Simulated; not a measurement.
# N2 (nitrogen) at CCSD/def2-TZVPPD

What is the vertical ionisation energy of N2 (nitrogen) at CCSD/def2-TZVPPD? 

The results are computed with an electronic-structure code.

15 further runs of the same task are left out: 15 set aside as unsound or not needed.

**Measured values to compare with.**

From NIST CCCBDB, for the gas: vertical ionisation energy 15.58 eV.

The results are compared with them further down.

### 1 The molecule

N2 has 2 atoms, charge 0, and is taken as a singlet. As SMILES, `N#N`. The coordinates come from a PBE0-D4/def2-TZVP relaxation.

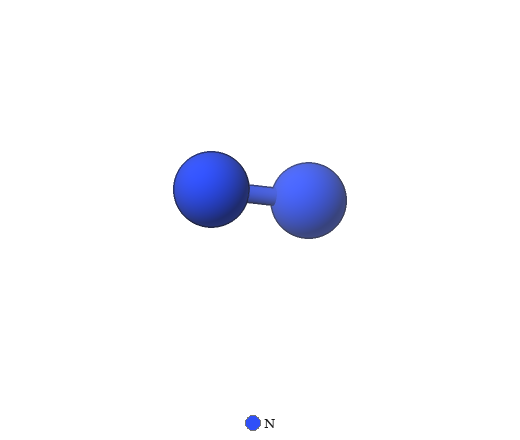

Viewed from a chosen angle; nitrogen blue.

### 2 The energy at CCSD/def2-TZVPPD

The input, input.yaml:

```yaml
basis:
  gaussian:
    orbitals: def2-TZVPPD.json
crystal:
  periodic: [false, false, false]
  atoms:
    - symbol: N
      position_ang: [0.465500, -0.150300, 0.239800]
    - symbol: "N"
      position_ang: [-0.465500, 0.150300, -0.239800]
correlation:
  method: ccsd
  frozen_orbitals: {"N": 1}
accuracy: high
scf:
  omitted_lower_state_checks: [cluster_reference, increment]
```

The basis set def2-TZVPPD is read from a file made from the Basis Set Exchange's data (not shown).

The run is started by

```bash
$ dft run input.yaml --threads 1 --pin off --max-ram 3480MiB --events-out events.jsonl --progress --plain --runs-dir runs
```

The log of the run, shortened:

```text
Warning: RAYON_NUM_THREADS=1 ignored (pool sized by the plan → 1); use --threads N
Functional definition: HF
  name "HF"
[...]
1022 factors; integrals over basis functions are off by at most 3.0e-9 eV
[...]
mean field -2965.76558880 eV, -108.9898751201 hartree, gradient 5.8e-8 eV, S^2 0.000000; 0 other end points of the search recorded, 0 dependent functions left out
2 core orbitals not correlated: weight in the atoms' cores, before any rotation towards them, 1.000 or more for the frozen orbitals, at most 0.000 for the correlated occupied ones
reference -2965.76558880 eV, -108.9898751201 hartree; 5, 5 occupied and 67, 67 virtual orbitals, 1022 factors
second order -10.10569863 eV of doubles, -0.00000000 eV of singles
cycle   1  -9.66256002 eV  change    4.4e-1 eV  update   8.1e-2
[...]
cycle  20  -10.08161149 eV  change  -2.3e-10 eV  update  9.5e-11
Total energy: -2975.84720028 eV, -109.3603675087 hartree
Checks for a lower state left out: cluster_reference, increment
```

It took 2.5 s on 1 thread of Arm Neoverse V1, shared host; peak memory 0.26 GiB.

### 3 The doublet cation, same level

The input, input.yaml:

```yaml
crystal:
  periodic: [false, false, false]
  atoms:
    - {symbol: "N", position_ang: [0.465500, -0.150300, 0.239800]}
    - {symbol: N, position_ang: [-0.465500, 0.150300, -0.239800]}
basis:
  gaussian: {orbitals: def2-TZVPPD.json}
total_charge: 1
magnetization: {spin_polarized: true, initial_magnetization: 1}
correlation: {method: ccsd, frozen_orbitals: {"N": 1}}
accuracy: high
scf: {omitted_lower_state_checks: [cluster_reference, increment]}
```

The basis set def2-TZVPPD is read from a file made from the Basis Set Exchange's data (not shown).

The run is started by

```bash
$ dft run input.yaml --threads 1 --pin off --max-ram 3480MiB --events-out events.jsonl --progress --plain --runs-dir runs
```

The log of the run, shortened:

```text
Warning: RAYON_NUM_THREADS=1 ignored (pool sized by the plan → 1); use --threads N
Functional definition: HF
  name "HF"
[...]
1022 factors; integrals over basis functions are off by at most 3.0e-9 eV
[...]
mean field -2950.58536281 eV, -108.4320121046 hartree, gradient 5.9e-8 eV, S^2 1.116361; 9 other end points of the search recorded, 0 dependent functions left out
2 core orbitals not correlated: weight in the atoms' cores, before any rotation towards them, 1.000 or more for the frozen orbitals, at most 0.000 for the correlated occupied ones
reference -2950.58536281 eV, -108.4320121046 hartree; 5, 4 occupied and 67, 68 virtual orbitals, 1022 factors
second order -8.13200148 eV of doubles, -0.00000000 eV of singles
cycle   1  -8.14290140 eV  change   -1.1e-2 eV  update   1.3e-1
[...]
cycle  26  -9.58517277 eV  change   5.0e-10 eV  update  3.8e-10
Total energy: -2960.17053558 eV, -108.7842607067 hartree
Checks for a lower state left out: cluster_reference, increment
```

Wall time 8.1 s (1 thread of Arm Neoverse V1, shared host); peak memory 0.43 GiB.

### 4 Summary of results

Level: CCSD/def2-TZVPPD, 2 core orbitals frozen.

```
                                                   quantity          value
                                   singlet N2: total energy  -109.36037 Eh
    singlet N2: correlation energy (2 core orbitals frozen)     -370.5 mEh
                                  singlet N2: T1 diagnostic          0.013
                               doublet cation: total energy  -108.78426 Eh
doublet cation: correlation energy (2 core orbitals frozen)     -352.2 mEh
          doublet cation: ⟨S²⟩ of the reference determinant          1.116
                              doublet cation: T1 diagnostic          0.122
         vertical ionisation energy (to the doublet cation)      15.677 eV
```

In words: The vertical ionisation energy comes to 15.68 eV (362 kcal/mol). The measured vertical value is 15.58 eV (NIST CCCBDB): this level is 0.10 eV (0.6 %) too high. ⟨S²⟩ (doublet cation) is 1.12 where a pure doublet has 0.75: the reference is spin-contaminated. The T1 diagnostic (doublet cation) of 0.122 is above the customary mark for such species, so a single reference may not serve.
